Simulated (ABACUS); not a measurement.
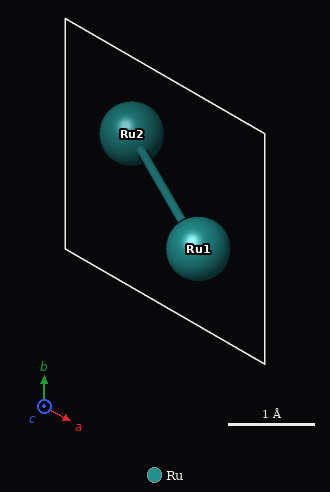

Fig. 1: The structure (ball-and-stick view of the cell of the calculation, along the c axis; atoms are numbered from 1 in the order of the input). Near neighbours in the crystal (not all of them lie inside the picture): Ru has 12 Ru at 2.65 to 2.71 Å.

# Run report: Ru, band-structure run

System: Ru (P6₃/mmc, 2 atoms in the cell).
Method: Kohn-Sham DFT of a periodic cell, PBE, PseudoDojo NC SR 0.5 PBE stringent, no spin polarisation (ABACUS 3.10.1).

The structure derives from an entry of the Crystallography Open Database. It belongs to a series of runs on one base structure; here: bands on the converged density.

**Input file**
```
INPUT_PARAMETERS
suffix              Ru
calculation         nscf
basis_type          lcao
pseudo_dir          ./
orbital_dir         ./
symmetry            -1
dft_functional      pbe
ecutwfc             100.0
pseudo_rcut         10
nspin               1
nbands              20
ks_solver           genelpa
smearing_method     fd
smearing_sigma      0.00367493
scf_thr             1e-07
scf_nmax            100
mixing_type         broyden
mixing_beta         0.7
init_chg            file
out_band            1
```

**File STRU**
```
ATOMIC_SPECIES
Ru 101.0700 Ru.upf

NUMERICAL_ORBITAL
Ru_confined-atom_7au_2s1p1d.orb

LATTICE_CONSTANT
1.8897261246

LATTICE_VECTORS
2.7058000000 0.0000000000 0.0000000000
-1.3529000000 2.3432915376 0.0000000000
0.0000000000 0.0000000000 4.2819000000

ATOMIC_POSITIONS
Direct

Ru
0.0
2
0.6666666667 0.3333333333 0.7500000000 1 1 1
0.3333333333 0.6666666667 0.2500000000 1 1 1
```

**File KPT**
```
K_POINTS
12
Line
0.00000000 0.00000000 0.00000000 10 // G
0.50000000 0.00000000 0.00000000 10 // M
0.33333333 0.33333333 0.00000000 10 // K
0.00000000 0.00000000 0.00000000 10 // G
0.00000000 0.00000000 0.50000000 10 // A
0.50000000 0.00000000 0.50000000 10 // L
0.33333333 0.33333333 0.50000000 10 // H
0.00000000 0.00000000 0.50000000 1 // A
0.50000000 0.00000000 0.50000000 10 // L
0.50000000 0.00000000 0.00000000 1 // M
0.33333333 0.33333333 0.00000000 10 // K
0.33333333 0.33333333 0.50000000 1 // H
```

Machine: 4 threads of Intel Xeon (Sapphire Rapids), 16 GiB of memory available, shared host.

Command:
```bash
OMP_NUM_THREADS=1 mpirun -np 4 abacus > log
```

**What the program printed**
```
ABACUS v3.10.1

               Atomic-orbital Based Ab-initio Computation at UStc

 ------------------------------------------------------------------------------------

 READING GENERAL INFORMATION
                           global_out_dir = OUT.Ru/
                           global_in_card = INPUT
                               pseudo_dir = ./
                              orbital_dir = ./
                                    DSIZE = 4
                                    GSIZE = 1

 READING UNITCELL INFORMATION
                                    ntype = 1
                  lattice constant (Bohr) = 1.88973
              lattice constant (Angstrom) = 1

 READING ATOM TYPE 1
                               atom label = Ru
                      L=0, number of zeta = 2
                      L=1, number of zeta = 1
                      L=2, number of zeta = 1
             number of atom for this type = 2

                        TOTAL ATOM NUMBER = 2
DIRECT COORDINATES
    atom                   x                   y                   z     mag                  vx                  vy                  vz
taud_Ru1            0.6666666667        0.3333333333        0.7500000000  0.0000        0.0000000000        0.0000000000        0.0000000000
taud_Ru2            0.3333333333        0.6666666667        0.2500000000  0.0000        0.0000000000        0.0000000000        0.0000000000

                          Volume (Bohr^3) = 183.213
                             Volume (A^3) = 27.1493

 Lattice vectors: (Cartesian coordinate: in unit of a_0)
              +2.7058                  +0                  +0
              -1.3529            +2.34329                  +0
                   +0                  +0             +4.2819
 Reciprocal vectors: (Cartesian coordinate: in unit of 2 pi/a_0)
            +0.369576           +0.213375                  -0
                   -0            +0.42675                  -0
                   +0                  -0           +0.233541
 The esolver type has been set to : ksdft_lcao

                PAO radial cut off (Bohr) = 10

 Read in pseudopotential file is Ru.upf
                     pseudopotential type = NC
          exchange-correlation functional = PBE
                 nonlocal core correction = 1
                        valence electrons = 16
                                     lmax = 2
                           number of zeta = 4
                     number of projectors = 6
                           L of projector = 0
                           L of projector = 0
                           L of projector = 1
                           L of projector = 1
                           L of projector = 2
                           L of projector = 2
     initial pseudo atomic orbital number = 20

 SETUP THE ELECTRONS NUMBER
            electron number of element Ru = 16
      total electron number of element Ru = 32
            AUTOSET number of electrons:  = 32
                           occupied bands = 16
                                   NLOCAL = 20
                                   NBANDS = 20
                                   NBANDS = 20
                                   NLOCAL = 20

%%%%%%%%%%%%%%%%%%%%%%%%%%%%%%%%%%%%%%%%%%%%%%%%%%%%%%%%%%%%%%%%%%%%%%%%%%%%%%%%%%%%%%%%%%%%%%%%%%%%%%%%%%
 Warning: the number of valence electrons in pseudopotential > 8 for Ru: [Kr] 4d7 5s1
 Pseudopotentials with additional electrons can yield (more) accurate outcomes, but may be less efficient.
 If you're confident that your chosen pseudopotential is appropriate, you can safely ignore this warning.
%%%%%%%%%%%%%%%%%%%%%%%%%%%%%%%%%%%%%%%%%%%%%%%%%%%%%%%%%%%%%%%%%%%%%%%%%%%%%%%%%%%%%%%%%%%%%%%%%%%%%%%%%%

 SETUP THE PLANE WAVE BASIS
 energy cutoff for charge/potential (unit:Ry) = 400
            fft grid for charge/potential = [ 36, 36, 54 ]
                        fft grid division = [ 4, 4, 2 ]
        big fft grid for charge/potential = [ 9, 9, 27 ]
                                     nbxx = 567
                                     nrxx = 18144

 SETUP PLANE WAVES FOR CHARGE/POTENTIAL
                    number of plane waves = 24675
                         number of sticks = 721

 PARALLEL PW FOR CHARGE/POTENTIAL
     PROC   COLUMNS(POT)             PW
        1            180           6168
        2            181           6171
        3            180           6168
        4            180           6168
 --------------- sum -------------------
        4            721          24675
                            number of |g| = 1115
                                  max |g| = 36.1706
                                  min |g| = 0.182116

----------- Double Check Mixing Parameters Begin ------------
mixing_type: broyden
mixing_beta: 0.7
mixing_gg0: 1
mixing_gg0_min: 0.1
mixing_ndim: 8
----------- Double Check Mixing Parameters End ------------

 SETUP K-POINTS
                                    nspin = 1
                                   nkstot = 93
K-POINTS DIRECT COORDINATES
 KPOINTS    DIRECT_X    DIRECT_Y    DIRECT_Z  WEIGHT
       1  0.00000000  0.00000000  0.00000000  1.0000
       2  0.05000000  0.00000000  0.00000000  1.0000
       3  0.10000000  0.00000000  0.00000000  1.0000
       4  0.15000000  0.00000000  0.00000000  1.0000
       5  0.20000000  0.00000000  0.00000000  1.0000
       6  0.25000000  0.00000000  0.00000000  1.0000
       7  0.30000000  0.00000000  0.00000000  1.0000
       8  0.35000000  0.00000000  0.00000000  1.0000
       9  0.40000000  0.00000000  0.00000000  1.0000
      10  0.45000000  0.00000000  0.00000000  1.0000
      11  0.50000000  0.00000000  0.00000000  1.0000
      12  0.48333333  0.03333333  0.00000000  1.0000
      13  0.46666667  0.06666667  0.00000000  1.0000
      14  0.45000000  0.10000000  0.00000000  1.0000
      15  0.43333333  0.13333333  0.00000000  1.0000
      16  0.41666666  0.16666666  0.00000000  1.0000
      17  0.40000000  0.20000000  0.00000000  1.0000
      18  0.38333333  0.23333333  0.00000000  1.0000
      19  0.36666666  0.26666666  0.00000000  1.0000
      20  0.35000000  0.30000000  0.00000000  1.0000
      21  0.33333333  0.33333333  0.00000000  1.0000
      22  0.30000000  0.30000000  0.00000000  1.0000
      23  0.26666666  0.26666666  0.00000000  1.0000
      24  0.23333333  0.23333333  0.00000000  1.0000
      25  0.20000000  0.20000000  0.00000000  1.0000
      26  0.16666666  0.16666666  0.00000000  1.0000
      27  0.13333333  0.13333333  0.00000000  1.0000
      28  0.10000000  0.10000000  0.00000000  1.0000
      29  0.06666667  0.06666667  0.00000000  1.0000
      30  0.03333333  0.03333333  0.00000000  1.0000
[... 63 further k points ...]

           k-point number in this process = 93
       minimum distributed K point number = 93

[... K-POINTS CARTESIAN COORDINATES: 93 rows ...]

[... K-POINTS DIRECT COORDINATES: 93 rows ...]

 SETUP PLANE WAVES FOR WAVE FUNCTIONS
     energy cutoff for wavefunc (unit:Ry) = 100
              fft grid for wave functions = [ 36, 36, 54 ]
                    number of plane waves = 3995
                         number of sticks = 211

 PARALLEL PW FOR WAVE FUNCTIONS
     PROC   COLUMNS(POT)             PW
        1             53           1001
        2             53           1001
        3             53            997
        4             52            996
 --------------- sum -------------------
        4            211           3995

 SET NONLOCAL PSEUDOPOTENTIAL PROJECTORS
 max number of nonlocal projetors among all species is 6

 -------------------------------------------
 NONSELF-CONSISTENT
 -------------------------------------------

 SETUP SEARCHING RADIUS FOR PROGRAM TO SEARCH ADJACENT ATOMS
                  longest orb rcut (Bohr) = 7
   longest nonlocal projector rcut (Bohr) = 1.42
                     search radius (Bohr) = 16.8
              searching radius is (Bohr)) = 16.8
         searching radius unit is (Bohr)) = 1.89
                         PeriodicBoundary = 1
                        Radius(unit:lat0) = 8.91
                                   glayer = [ 5, 5, 4 ]
                             glayer_minus = [ 4, 4, 3 ]

Find the coordinate range of the input atom(unit:lat0).
                                  min_tau = [ -16.2, -8.59, -11.8 ]
                                  max_tau = [ 17.6, 10.9, 16.1 ]
                                BoxNumber = [ 9, 9, 7 ]

 SETUP EXTENDED REAL SPACE GRID FOR GRID INTEGRATION
                          real space grid = [ 36, 36, 54 ]
                 big cell numbers in grid = [ 9, 9, 27 ]
             meshcell numbers in big cell = [ 4, 4, 2 ]
                        extended fft grid = [ 15, 15, 24 ]
                dimension of extened grid = [ 40, 40, 76 ]
                            UnitCellTotal = 75
              Atom number in sub-FFT-grid = 2
    Local orbitals number in sub-FFT-grid = 20
                                ParaV.nnr = 6850
                                 init_chg = file
 try to read charge from file
 Read in the charge density: OUT.Ru//Ru-CHARGE-DENSITY.restart

 LCAO ALGORITHM --------------- ION=   1  ELEC=   1--------------------------------
[... levels at 93 k points of this process ...]

 Density error is 0.00000000000
----------------------------------------------------------
     Energy           Rydberg                 eV
----------------------------------------------------------
 E_KohnSham     -404.1258641980      -5498.4144622677
 E_KS(sigma->0) -404.1249167846      -5498.4015720470
 E_Harris       -404.1258641980      -5498.4144622677
 E_band         -4.7040586043        -64.0020007447
 E_one_elec     -66.7637334346       -908.3671944639
 E_Hartree      59.3791705051        807.8950613836
 E_xc           -68.7549935527       -935.4596782700
 E_Ewald        -327.9844128891      -4462.4568704760
 E_entropy(-TS) -0.0018948268        -0.0257804414
 E_descf        0.0000000000         0.0000000000
 E_exx          0.0000000000         0.0000000000
 E_Fermi        1.8574865376         25.2724008691
----------------------------------------------------------

 charge density convergence is achieved
 final etot is -5498.4144623 eV
 EFERMI = 25.272400869 eV

 STATE ENERGY(eV) AND OCCUPATIONS    NSPIN == 1
 1/93 kpoint (Cartesian) = 0.0000 0.0000 0.0000 (769 pws)
       1       -47.8925      0.0215054
       2       -47.6733      0.0215054
       3       -18.5780      0.0215054
       4       -17.5735      0.0215054
       5       -17.5735      0.0215054
       6       -17.3940      0.0215054
       7       -17.3940      0.0215054
       8       -17.3671      0.0215054
       9        16.0834      0.0215054
      10        18.0123      0.0215054
      11        21.9531      0.0215054
      12        21.9531      0.0215054
      13        22.1500      0.0215054
      14        22.7071      0.0215054
      15        22.7071      0.0215054
      16        23.2818      0.0215054
      17        23.2818      0.0215054
      18        26.0027    9.75047e-09
      19        26.0027    9.75047e-09
      20        35.2177    8.88911e-89

 2/93 kpoint (Cartesian) = 0.018479 0.010669 0.0000 (768 pws)
       1       -47.8885      0.0215054
       2       -47.6717      0.0215054
       3       -18.5695      0.0215054
       4       -17.5934      0.0215054
       5       -17.5802      0.0215054
       6       -17.4146      0.0215054
       7       -17.3966      0.0215054
       8       -17.3713      0.0215054
       9        16.1723      0.0215054
      10        18.0855      0.0215054
      11        21.7335      0.0215054
      12        22.0368      0.0215054
      13        22.3478      0.0215054
      14        22.6634      0.0215054
      15        22.7835      0.0215054
      16        23.1925      0.0215054
      17        23.2194      0.0215054
      18        25.7693    1.03773e-06
      19        26.0377    4.84159e-09
      20        35.2205    8.40279e-89

 3/93 kpoint (Cartesian) = 0.036958 0.021338 0.0000 (766 pws)
       1       -47.8770      0.0215054
       2       -47.6672      0.0215054
       3       -18.5440      0.0215054
       4       -17.6511      0.0215054
       5       -17.5993      0.0215054
       6       -17.4740      0.0215054
       7       -17.4044      0.0215054
       8       -17.3839      0.0215054
       9        16.4313      0.0215054
      10        18.2917      0.0215054
      11        21.4093      0.0215054
      12        22.2846      0.0215054
      13        22.5015      0.0215054
      14        22.6743      0.0215054
      15        22.9054      0.0215054
      16        23.0089      0.0215054
      17        23.0486      0.0215054
      18        25.1856      0.0182828
      19        26.1294    7.73422e-10
      20        35.2376    5.96535e-89

 4/93 kpoint (Cartesian) = 0.055436 0.032006 0.0000 (769 pws)
       1       -47.8589      0.0215054
       2       -47.6605      0.0215054
       3       -18.5025      0.0215054
       4       -17.7408      0.0215054
       5       -17.6283      0.0215054
       6       -17.5652      0.0215054
       7       -17.4172      0.0215054
       8       -17.4050      0.0215054
       9        16.8366      0.0215054
      10        18.5845      0.0215054
      11        21.0854      0.0215054
      12        22.3417      0.0215054
      13        22.3791      0.0215054
      14        22.6863      0.0215054
      15        22.8063      0.0215054
      16        23.0173      0.0215054
      17        23.3717      0.0215054
      18        24.5191      0.0215054
      19        26.2495    7.01378e-11
      20        35.3005        0.00000

 5/93 kpoint (Cartesian) = 0.073915 0.042675 0.0000 (769 pws)
       1       -47.8354      0.0215054
       2       -47.6526      0.0215054
       3       -18.4466      0.0215054
       4       -17.8538      0.0215054
       5       -17.6777      0.0215054
       6       -17.6637      0.0215054
       7       -17.4346      0.0215054
       8       -17.4341      0.0215054
       9        17.3424      0.0215054
      10        18.8595      0.0215054
      11        20.8738      0.0215054
      12        21.6424      0.0215054
      13        22.1862      0.0215054
      14        22.5313      0.0215054
      15        23.2221      0.0215054
      16        23.4697      0.0215054
      17        23.8515      0.0215054
      18        23.9731      0.0215054
      19        26.3721    6.03592e-12
      20        35.4809        0.00000

 6/93 kpoint (Cartesian) = 0.092394 0.053344 0.0000 (772 pws)
       1       -47.8084      0.0215054
       2       -47.6447      0.0215054
       3       -18.3790      0.0215054
       4       -17.9786      0.0215054
       5       -17.7994      0.0215054
       6       -17.7019      0.0215054
       7       -17.4723      0.0215054
       8       -17.4536      0.0215054
       9        17.8670      0.0215054
      10        18.9581      0.0215054
      11        20.8433      0.0215054
      12        20.9510      0.0215054
      13        22.1333      0.0215054
      14        22.2554      0.0215054
      15        23.5653      0.0215054
      16        23.8582      0.0215054
      17        24.0543      0.0215054
      18        24.4174      0.0215054
      19        26.4814    6.78759e-13
      20        35.9200        0.00000

[... levels at 87 further k points ...]

 --------------------------------------------
 !FINAL_ETOT_IS -5498.414462267667 eV
 --------------------------------------------

 Output bands in file: OUT.Ru/BANDS_1.dat
```

**Standard output**
```
ABACUS v3.10.1

               Atomic-orbital Based Ab-initio Computation at UStc

%%%%%%%%%%%%%%%%%%%%%%%%%%%%%%%%%%%%%%%%%%%%%%%%%%%%%%%%%%%%%%%%%%%%%%%%%%%%%%%%%%%%%%%%%%%%%%%%%%%%%%%%%
 Warning: the number of valence electrons in pseudopotential > 8 for Ru: [Kr] 4d7 5s1
 Pseudopotentials with additional electrons can yield (more) accurate outcomes, but may be less efficient.
 If you're confident that your chosen pseudopotential is appropriate, you can safely ignore this warning.
%%%%%%%%%%%%%%%%%%%%%%%%%%%%%%%%%%%%%%%%%%%%%%%%%%%%%%%%%%%%%%%%%%%%%%%%%%%%%%%%%%%%%%%%%%%%%%%%%%%%%%%%%

 UNIFORM GRID DIM        : 36 * 36 * 54
 UNIFORM GRID DIM(BIG)   : 9 * 9 * 27
 ---------------------------------------------------------
 ---------------------------------------------------------
 SPIN    KPOINTS         PROCESSORS  THREADS     NBASE
 1       93              4           4           20
 ---------------------------------------------------------
 Use Systematically Improvable Atomic bases
 ---------------------------------------------------------
 ELEMENT ORBITALS        NBASE       NATOM       XC
 Ru      2s1p1d-7au      10          2
 ---------------------------------------------------------
 Initial plane wave basis and FFT box
 ---------------------------------------------------------
 -------------------------------------------
 NONSELF-CONSISTENT :
 -------------------------------------------
 START CHARGE      : file
 ITER       ETOT/eV          EDIFF/eV         DRHO     TIME/s
 GE1     -5.49841446e+03   0.00000000e+00   0.0000e+00   0.25
```

**Summary**

- outcome: converged
- space group (tolerance 0.01 Å): P6₃/mmc (194)
- electrons treated: 32
- Fermi energy of the self-consistent step: 24.885 eV
- wall time: 1.1 s (CPU time 2.4 s)
- peak memory: 0.36 GiB

Settings chosen away from the usual ones: bands on the converged density. The settings depart from the standard set-up of this series, which can bear on the numbers. Points of doubt noted for this run: home made orbitals.
